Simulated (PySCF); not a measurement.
# C3H3FO: NMR shifts and spin-spin couplings at several levels of theory

How much do the NMR shifts and spin-spin couplings of C3H3FO (`C=CC(=O)F`) depend on the level of theory, and what does each level cost?

The runs use PySCF 2.14.0, with density-fitted response routines of our own; the level of theory stands in each step. All values are computed, except where a source is named. Atoms are numbered from 0 throughout.

**What was measured.**

Pretsch, Buehlmann, Badertscher, Structure Determination of Organic Compounds, 4th ed. (2009) reports, for a solution: 1H shift of H7 against TMS 6.14 ppm; 1H shift of H6 against TMS 6.25 ppm; 1H shift of H5 against TMS 6.6 ppm.

E. Pretsch, P. Bühlmann, M. Badertscher, Structure Determination of Organic Compounds, 4th ed., Springer 2009 reports, for a solution: 19F shift of F4 against CFCl3 24 ppm.

The results are compared with them further down.

## Step 1: Starting geometry

8 atoms, charge 0, multiplicity 1; geometry from: GFN2-xTB. The atoms were then displaced at random by about 0.01 Å, so the start is not that level's minimum.

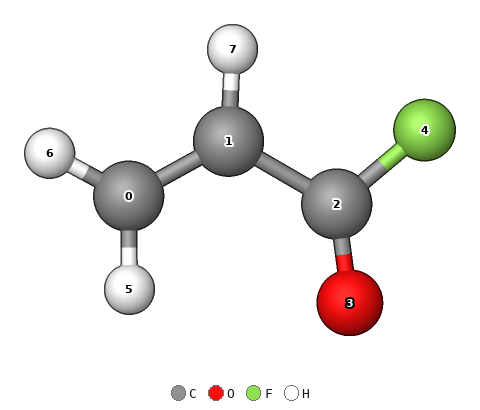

The starting geometry (carbon grey, oxygen red, fluorine green, hydrogen white), atoms numbered; sticks join atoms by distance.

## Step 2: Relaxing the molecule at PBE0-D3(BJ)/def2-SVP

The job: settings as JSON, then the geometry in Å.

```
{"job": {"xc": "PBE0", "basis": "def2-SVP", "d3": "d3bj", "grid": 1, "shake": 0.01, "kind": "geom"}, "charge": 0, "multiplicity": 1}
C      1.242580     0.134080    -0.239720
C      0.123060    -0.067080     0.474230
C     -1.207970    -0.092750    -0.167780
O     -1.455450     0.066470    -1.296420
F     -2.170230    -0.345120     0.751260
H      1.147020     0.326620    -1.309920
H      2.212870     0.183960     0.198060
H      0.163250    -0.225330     1.537820
```

Launch:

```
OMP_NUM_THREADS=1 python probes_run.py task.json out
```

This one command runs all jobs of the session in turn.

The log of the run:

```text
step   0  E = -290.64597224  max force = 0.037994
step   1  E = -290.64629440  max force = 0.020064
step   2  E = -290.64723421  max force = 0.004996
step   3  E = -290.64740623  max force = 0.006332
step   4  E = -290.64776330  max force = 0.002572
step   5  E = -290.64783053  max force = 0.001912
step   6  E = -290.64787800  max force = 0.001519
step   7  E = -290.64794600  max force = 0.001568
step   8  E = -290.64796115  max force = 0.000386
step   9  E = -290.64796269  max force = 0.000370
optimisation converged
```

Run time: 20 s. Hardware: 1 thread of Arm Neoverse V1, shared host; peak memory 0.35 GiB.

Along the way:

```tsv
step	energy from step 0 (eV)	largest force component (eV/Å)
0	0.0000	1.9537
1	-0.0088	1.0317
2	-0.0343	0.2569
3	-0.0390	0.3256
4	-0.0487	0.1323
5	-0.0506	0.0983
6	-0.0519	0.0781
7	-0.0537	0.0806
8	-0.0541	0.0198
9	-0.0542	0.0190
```

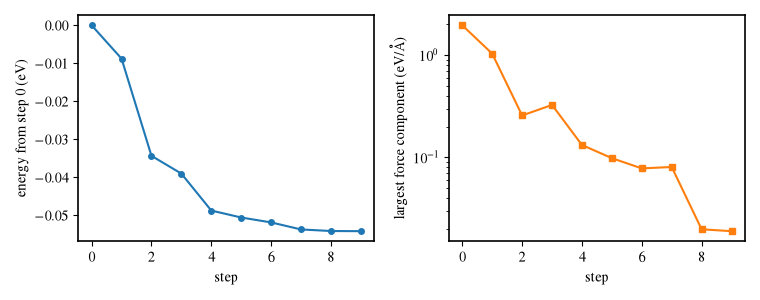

Energy and force, step by step.

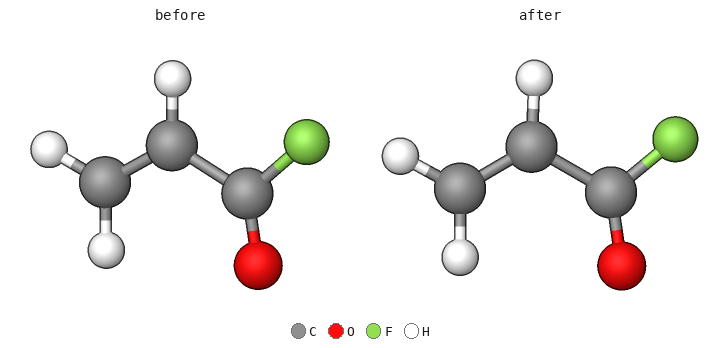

Before and after, at one scale.

Close pairs (by a distance rule), those that changed most:

```tsv
bond	before (Å)	after (Å)	change (Å)
C0–H6	1.066	1.092	+0.027
C2–O3	1.166	1.186	+0.020
C1–H7	1.076	1.093	+0.016
C2–F4	1.354	1.340	-0.014
C0–C1	1.343	1.335	-0.008
C0–H5	1.092	1.094	+0.002
C1–C2	1.478	1.476	-0.002
```

The end geometry stands in the next job.

```tsv
at the end point	value
point group (found at 0.08 Å tolerance)	Cs
rotational constants (GHz, main isotopes)	11.000, 4.228, 3.054
dipole moment (D)	3.11
```

## Step 3: NMR shieldings: PBE0/cc-pVDZ

The job: settings as JSON, then the geometry in Å.

```
{"job": {"kind": "nmr", "xc": "PBE0", "basis": "cc-pVDZ", "pop": true}, "charge": 0, "multiplicity": 1}
C      0.987202     0.771862    -0.077240
C      0.141016    -0.101275     0.473277
C     -0.989782    -0.634762    -0.310300
O     -1.277905    -0.395357    -1.435747
F     -1.725223    -1.482052     0.422346
H      0.844965     1.094181    -1.112969
H      1.832121     1.179366     0.482751
H      0.244392    -0.450843     1.503173
```

Method: GIAO PBE0/cc-pVDZ NMR shielding, non-relativistic, gas phase.

The log of the run:

```text
coarse grid: 7296 points
cycle   1  E = -290.7298087818  dE =  7.946e-01  |g| = 8.720e-01  |ddm| = 5.350e+00
cycle   2  E = -290.3222862421  dE =  4.075e-01  |g| = 1.702e+00  |ddm| = 3.015e+00
cycle   3  E = -290.8646211670  dE = -5.423e-01  |g| = 2.441e-01  |ddm| = 2.082e+00
cycle   4  E = -290.8750765882  dE = -1.046e-02  |g| = 6.833e-02  |ddm| = 3.531e-01
cycle   5  E = -290.8757865277  dE = -7.099e-04  |g| = 1.791e-02  |ddm| = 9.188e-02
cycle   6  E = -290.8758634788  dE = -7.695e-05  |g| = 4.052e-03  |ddm| = 3.299e-02
cycle   7  E = -290.8758665051  dE = -3.026e-06  |g| = 1.514e-03  |ddm| = 6.793e-03
final grid: 72552 points
cycle   8  E = -290.8798568744  dE = -5.600e-06  |g| = 9.746e-03  |ddm| = 4.139e-02
cycle   9  E = -290.8798101845  dE =  4.669e-05  |g| = 1.837e-02  |ddm| = 3.362e-02
cycle  10  E = -290.8798761191  dE = -6.593e-05  |g| = 1.831e-03  |ddm| = 2.169e-02
cycle  11  E = -290.8798768132  dE = -6.941e-07  |g| = 2.588e-04  |ddm| = 2.606e-03
cycle  12  E = -290.8798768236  dE = -1.047e-08  |g| = 7.819e-05  |ddm| = 4.347e-04
cycle  13  E = -290.8798768247  dE = -1.038e-09  |g| = 1.807e-05  |ddm| = 1.164e-04
cycle  14  E = -290.8798768247  dE = -7.537e-11  |g| = 6.583e-06  |ddm| = 3.750e-05
converged SCF energy = -290.8798768247

GIAO shielding tensors (ppm)
atom      isotropic    diamagn.    paramagn.     s11        s22        s33       span
  0 C       56.315     256.029    -199.714    -64.584     51.201    182.328    246.911
  1 C       70.665     255.811    -185.146    -33.171     89.085    156.081    189.252
  2 C       42.147     254.162    -212.015    -58.970     70.929    114.482    173.452
  3 O      -52.238     402.600    -454.838   -297.982   -162.699    303.969    601.952
  4 F      161.726     473.517    -311.790    -42.989    238.172    289.996    332.985
  5 H       24.247      31.617      -7.370     20.713     24.040     27.989      7.275
  6 H       25.042      29.587      -4.546     21.901     25.208     28.016      6.115
  7 H       25.349      31.626      -6.277     23.609     23.776     28.662      5.053
```

It took 4.5 s on 1 thread of Arm Neoverse V1, shared host; peak memory 0.45 GiB.

Shifts follow as δ = σ(reference) − σ, with reference shieldings (ppm) from runs at the same level and on the same kind of geometry: 1H TMS 31.29, 13C TMS 196.8, 19F CFCl3 200.9, 17O H2O 343.3. The references are single molecules in the gas phase, so shifts against H2O, NH3, PH3, H3PO4 or CFCl3 are not on the usual liquid scales and can be off by tens of ppm.

```tsv
atoms	environment	σ (ppm)	δ (ppm)	measured
C2	carbonyl carbon	42.1	154.6	–
C0	β carbon of a C=C–C=O unit	56.3	140.4	–
C1	α carbon of a C=C–C=O unit	70.7	126.1	–
H5	hydrogen on a β carbon of a C=C–C=O unit	24.25	7.04	6.60 [a]
H6	hydrogen on a β carbon of a C=C–C=O unit	25.04	6.25	6.25 [a]
H7	hydrogen on an α carbon of a C=C–C=O unit	25.35	5.94	6.14 [a]
O3	carbonyl oxygen	-52.2	395.6	–
F4	fluorine bonded to C	161.7	39.2	24.0 [b]
```

Sources of the measured values: [a] solution, not stated per compound (mostly CDCl3 or CCl4); Pretsch, Buehlmann, Badertscher, Structure Determination of Organic Compounds, 4th ed. (2009), against TMS; [b] solution; E. Pretsch, P. Bühlmann, M. Badertscher, Structure Determination of Organic Compounds, 4th ed., Springer 2009, against CFCl3.

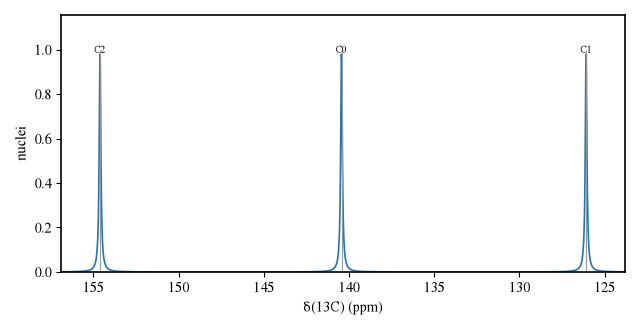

13C lines at the computed shifts, without couplings. Lines are broadened to a width of 0.11 ppm (Lorentzian).

The run also stored atomic charges by several schemes (e):

```tsv
atoms	Mulliken	IAO	Hirshfeld	ESP fit
C0	0.05	-0.23	-0.04	-0.27
C1	-0.17	-0.22	-0.06	-0.26
C2	0.29	0.60	0.22	0.67
O3	-0.19	-0.39	-0.22	-0.42
F4	-0.17	-0.27	-0.08	-0.23
```

IAO charges:

```tsv
atom	value (e)
C0	-0.23
C1	-0.22
C2	0.60
O3	-0.39
F4	-0.27
H5	0.17
H6	0.17
H7	0.17
```

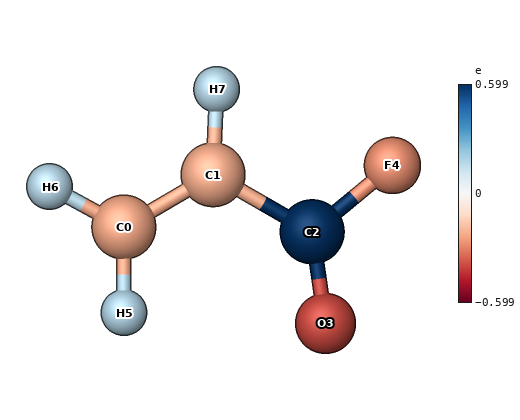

IAO charges, as colours on the atoms.

Mayer bond orders: C0–C1 1.95, C1–C2 1.03, C2–O3 2.24, C2–F4 1.12.

## Step 4: Shielding tensors: PBE0/cc-pVTZ

The job, as its differences from that of step 3:

```diff
@@ -1,2 +1,2 @@
-{"job": {"kind": "nmr", "xc": "PBE0", "basis": "cc-pVDZ", "pop": true}, "charge": 0, "multiplicity": 1}
+{"job": {"kind": "nmr", "xc": "PBE0", "basis": "cc-pVTZ", "pop": true}, "charge": 0, "multiplicity": 1}
 C      0.987202     0.771862    -0.077240
```

With the program's defaults for keys left out, this is: GIAO PBE0/cc-pVTZ NMR shielding, non-relativistic, gas phase.

The log of the run:

```text
coarse grid: 7296 points
cycle   1  E = -290.8343690211  dE =  7.665e-01  |g| = 8.834e-01  |ddm| = 5.695e+00
cycle   2  E = -290.4258824115  dE =  4.085e-01  |g| = 1.745e+00  |ddm| = 2.939e+00
cycle   3  E = -290.9648609497  dE = -5.390e-01  |g| = 2.472e-01  |ddm| = 2.074e+00
cycle   4  E = -290.9747351606  dE = -9.874e-03  |g| = 7.626e-02  |ddm| = 3.681e-01
cycle   5  E = -290.9754863020  dE = -7.511e-04  |g| = 2.039e-02  |ddm| = 9.370e-02
cycle   6  E = -290.9755772801  dE = -9.098e-05  |g| = 4.989e-03  |ddm| = 3.334e-02
cycle   7  E = -290.9755815831  dE = -4.303e-06  |g| = 1.596e-03  |ddm| = 7.342e-03
final grid: 72552 points
cycle   8  E = -290.9680018202  dE = -3.124e-05  |g| = 1.114e-02  |ddm| = 7.242e-02
cycle   9  E = -290.9679408886  dE =  6.093e-05  |g| = 2.145e-02  |ddm| = 3.627e-02
cycle  10  E = -290.9680238847  dE = -8.300e-05  |g| = 1.892e-03  |ddm| = 2.406e-02
cycle  11  E = -290.9680245371  dE = -6.525e-07  |g| = 3.723e-04  |ddm| = 2.655e-03
cycle  12  E = -290.9680245542  dE = -1.703e-08  |g| = 1.350e-04  |ddm| = 5.387e-04
cycle  13  E = -290.9680245574  dE = -3.202e-09  |g| = 1.974e-05  |ddm| = 1.980e-04
cycle  14  E = -290.9680245574  dE = -7.776e-11  |g| = 7.026e-06  |ddm| = 3.495e-05
converged SCF energy = -290.9680245574

GIAO shielding tensors (ppm)
atom      isotropic    diamagn.    paramagn.     s11        s22        s33       span
  0 C       40.851     255.299    -214.448    -87.644     35.901    174.296    261.941
  1 C       57.317     255.744    -198.427    -53.365     77.795    147.522    200.886
  2 C       25.108     246.650    -221.542    -82.552     51.981    105.895    188.447
  3 O      -74.065     402.284    -476.349   -329.061   -181.167    288.033    617.094
  4 F      144.303     471.437    -327.134    -62.777    211.283    284.403    347.179
  5 H       24.105      30.839      -6.734     20.505     24.072     27.737      7.233
  6 H       24.906      30.175      -5.270     21.775     25.083     27.859      6.084
  7 H       24.994      30.772      -5.778     23.116     23.502     28.365      5.249
```

It took 12 s on 1 thread of Arm Neoverse V1, shared host; peak memory 0.9 GiB.

Key values: δ C2 162.2, C0 146.4, C1 130.0, O3 408.9, H5 7.19, H6 6.39 ppm.

## Step 5: Shielding tensors: PBE0/aug-cc-pVDZ

The job, as its differences from that of step 4:

```diff
@@ -1,2 +1,2 @@
-{"job": {"kind": "nmr", "xc": "PBE0", "basis": "cc-pVTZ", "pop": true}, "charge": 0, "multiplicity": 1}
+{"job": {"kind": "nmr", "xc": "PBE0", "basis": "aug-cc-pVDZ", "pop": true}, "charge": 0, "multiplicity": 1}
 C      0.987202     0.771862    -0.077240
```

With the program's defaults for keys left out, this is: GIAO PBE0/aug-cc-pVDZ NMR shielding, non-relativistic, gas phase.

The log of the run:

```text
coarse grid: 7296 points
cycle   1  E = -290.7621868054  dE =  7.903e-01  |g| = 8.303e-01  |ddm| = 7.147e+00
cycle   2  E = -290.3585489977  dE =  4.036e-01  |g| = 1.678e+00  |ddm| = 3.634e+00
cycle   3  E = -290.8869991520  dE = -5.285e-01  |g| = 2.247e-01  |ddm| = 2.595e+00
cycle   4  E = -290.8957678314  dE = -8.769e-03  |g| = 6.969e-02  |ddm| = 3.304e-01
cycle   5  E = -290.8964838816  dE = -7.161e-04  |g| = 1.871e-02  |ddm| = 9.092e-02
cycle   6  E = -290.8965666930  dE = -8.281e-05  |g| = 4.074e-03  |ddm| = 4.482e-02
cycle   7  E = -290.8965697420  dE = -3.049e-06  |g| = 1.454e-03  |ddm| = 9.562e-03
final grid: 72552 points
cycle   8  E = -290.9006381176  dE = -8.768e-06  |g| = 9.449e-03  |ddm| = 1.083e-01
cycle   9  E = -290.9005924554  dE =  4.566e-05  |g| = 1.808e-02  |ddm| = 4.223e-02
cycle  10  E = -290.9006560988  dE = -6.364e-05  |g| = 1.753e-03  |ddm| = 2.491e-02
cycle  11  E = -290.9006567305  dE = -6.318e-07  |g| = 2.815e-04  |ddm| = 2.969e-03
cycle  12  E = -290.9006567426  dE = -1.201e-08  |g| = 9.231e-05  |ddm| = 5.014e-04
cycle  13  E = -290.9006567440  dE = -1.460e-09  |g| = 2.016e-05  |ddm| = 1.643e-04
cycle  14  E = -290.9006567441  dE = -8.720e-11  |g| = 8.689e-06  |ddm| = 5.202e-05
converged SCF energy = -290.9006567441

GIAO shielding tensors (ppm)
atom      isotropic    diamagn.    paramagn.     s11        s22        s33       span
  0 C       54.835     221.671    -166.835    -66.203     47.742    182.967    249.170
  1 C       70.252     207.276    -137.024    -33.624     88.650    155.731    189.355
  2 C       38.271     238.443    -200.171    -67.323     66.782    115.355    182.678
  3 O      -45.868     395.705    -441.573   -290.887   -145.042    298.324    589.211
  4 F      162.372     471.560    -309.188    -29.428    226.580    289.965    319.393
  5 H       24.064      32.749      -8.685     20.476     24.227     27.488      7.012
  6 H       24.892      33.706      -8.815     21.790     25.223     27.662      5.872
  7 H       24.973      32.299      -7.326     23.028     23.647     28.244      5.216
```

Wall time 8.2 s (1 thread of Arm Neoverse V1, shared host); peak memory 0.65 GiB.

In short: δ C2 156.8, C0 140.3, C1 124.9, O3 381.8, H5 7.33, H6 6.50 ppm.

## Step 6: Shielding tensors: PBE0/IGLO-III

The job, as its differences from that of step 5:

```diff
@@ -1,2 +1,2 @@
-{"job": {"kind": "nmr", "xc": "PBE0", "basis": "aug-cc-pVDZ", "pop": true}, "charge": 0, "multiplicity": 1}
+{"job": {"kind": "nmr", "xc": "PBE0", "basis": "IGLO-III", "pop": true}, "charge": 0, "multiplicity": 1}
 C      0.987202     0.771862    -0.077240
```

With the program's defaults for keys left out, this is: GIAO PBE0/IGLO-III NMR shielding, non-relativistic, gas phase.

The log of the run:

```text
coarse grid: 7296 points
cycle   1  E = -290.8387432115  dE =  7.753e-01  |g| = 8.906e-01  |ddm| = 1.946e+00
cycle   2  E = -290.4100265889  dE =  4.287e-01  |g| = 1.779e+00  |ddm| = 1.096e+00
cycle   3  E = -290.9708763593  dE = -5.608e-01  |g| = 2.517e-01  |ddm| = 8.207e-01
cycle   4  E = -290.9809714881  dE = -1.010e-02  |g| = 8.242e-02  |ddm| = 1.273e-01
cycle   5  E = -290.9818473586  dE = -8.759e-04  |g| = 2.101e-02  |ddm| = 3.227e-02
cycle   6  E = -290.9819445159  dE = -9.716e-05  |g| = 5.151e-03  |ddm| = 1.115e-02
cycle   7  E = -290.9819491037  dE = -4.588e-06  |g| = 1.621e-03  |ddm| = 2.626e-03
final grid: 72552 points
cycle   8  E = -290.9850265643  dE = -5.312e-05  |g| = 1.008e-02  |ddm| = 3.988e-02
cycle   9  E = -290.9849771051  dE =  4.946e-05  |g| = 1.928e-02  |ddm| = 1.103e-02
cycle  10  E = -290.9850445542  dE = -6.745e-05  |g| = 1.840e-03  |ddm| = 7.397e-03
cycle  11  E = -290.9850451666  dE = -6.125e-07  |g| = 4.457e-04  |ddm| = 8.837e-04
cycle  12  E = -290.9850451921  dE = -2.543e-08  |g| = 1.755e-04  |ddm| = 2.211e-04
cycle  13  E = -290.9850451970  dE = -4.950e-09  |g| = 2.425e-05  |ddm| = 7.521e-05
cycle  14  E = -290.9850451971  dE = -1.098e-10  |g| = 1.038e-05  |ddm| = 1.738e-05
converged SCF energy = -290.9850451971

GIAO shielding tensors (ppm)
atom      isotropic    diamagn.    paramagn.     s11        s22        s33       span
  0 C       32.254     255.411    -223.156   -100.123     26.627    170.259    270.382
  1 C       49.366     254.098    -204.733    -64.922     70.857    142.163    207.085
  2 C       18.278     252.669    -234.392    -93.319     45.865    102.287    195.606
  3 O      -84.124     399.347    -483.472   -347.005   -191.005    285.637    632.642
  4 F      137.455     467.009    -329.554    -68.234    203.651    276.947    345.182
  5 H       24.141      31.084      -6.943     20.624     24.159     27.642      7.018
  6 H       24.967      29.711      -4.744     21.941     25.169     27.792      5.851
  7 H       25.036      30.555      -5.519     23.179     23.572     28.357      5.179
```

Run time: 13 s. Hardware: 1 thread of Arm Neoverse V1, shared host; peak memory 0.99 GiB.

Key values: δ C2 165.5, C0 151.5, C1 134.4, O3 411.3, H5 7.23, H6 6.41 ppm.

## Step 7: Shielding tensors: PBE0/pcSseg-0

The job, as its differences from that of step 6:

```diff
@@ -1,2 +1,2 @@
-{"job": {"kind": "nmr", "xc": "PBE0", "basis": "IGLO-III", "pop": true}, "charge": 0, "multiplicity": 1}
+{"job": {"kind": "nmr", "xc": "PBE0", "basis": "pcSseg-0", "pop": true}, "charge": 0, "multiplicity": 1}
 C      0.987202     0.771862    -0.077240
```

With the program's defaults for keys left out, this is: GIAO PBE0/pcSseg-0 NMR shielding, non-relativistic, gas phase.

The log of the run:

```text
coarse grid: 7296 points
cycle   1  E = -290.0896567367  dE =  7.803e-01  |g| = 8.394e-01  |ddm| = 2.957e+00
cycle   2  E = -289.6427702778  dE =  4.469e-01  |g| = 1.760e+00  |ddm| = 2.409e+00
cycle   3  E = -290.2264638754  dE = -5.837e-01  |g| = 2.516e-01  |ddm| = 1.718e+00
cycle   4  E = -290.2367473428  dE = -1.028e-02  |g| = 5.639e-02  |ddm| = 2.601e-01
cycle   5  E = -290.2371985314  dE = -4.512e-04  |g| = 1.488e-02  |ddm| = 4.488e-02
cycle   6  E = -290.2372489399  dE = -5.041e-05  |g| = 4.270e-03  |ddm| = 1.755e-02
cycle   7  E = -290.2372521077  dE = -3.168e-06  |g| = 1.639e-03  |ddm| = 4.303e-03
final grid: 72552 points
cycle   8  E = -290.1815745284  dE = -8.040e-06  |g| = 7.199e-03  |ddm| = 1.637e-02
cycle   9  E = -290.1815441567  dE =  3.037e-05  |g| = 1.459e-02  |ddm| = 1.841e-02
cycle  10  E = -290.1815844459  dE = -4.029e-05  |g| = 8.930e-04  |ddm| = 1.282e-02
cycle  11  E = -290.1815846168  dE = -1.710e-07  |g| = 1.537e-04  |ddm| = 8.788e-04
cycle  12  E = -290.1815846213  dE = -4.471e-09  |g| = 7.222e-05  |ddm| = 1.979e-04
cycle  13  E = -290.1815846224  dE = -1.124e-09  |g| = 2.199e-05  |ddm| = 8.146e-05
cycle  14  E = -290.1815846226  dE = -1.270e-10  |g| = 3.067e-06  |ddm| = 2.530e-05
converged SCF energy = -290.1815846226

GIAO shielding tensors (ppm)
atom      isotropic    diamagn.    paramagn.     s11        s22        s33       span
  0 C       37.291     257.520    -220.229    -96.451     28.093    180.231    276.682
  1 C       54.471     262.109    -207.639    -61.075     73.821    150.666    211.742
  2 C       15.466     248.227    -232.761   -101.968     51.808     96.558    198.526
  3 O     -135.423     402.995    -538.418   -433.390   -279.189    306.309    739.700
  4 F      125.175     473.823    -348.648   -131.603    243.786    263.341    394.944
  5 H       25.144      29.767      -4.623     21.660     25.183     28.590      6.930
  6 H       25.937      28.870      -2.933     22.989     26.473     28.349      5.360
  7 H       26.532      29.699      -3.166     25.211     25.623     28.763      3.552
```

It took 2.8 s on 1 thread of Arm Neoverse V1, shared host; peak memory 0.44 GiB.

In short: δ C2 178.1, C0 156.2, C1 139.0, O3 473.3, H5 7.69, H6 6.89 ppm.

(Part 1 of 3 ends here.)
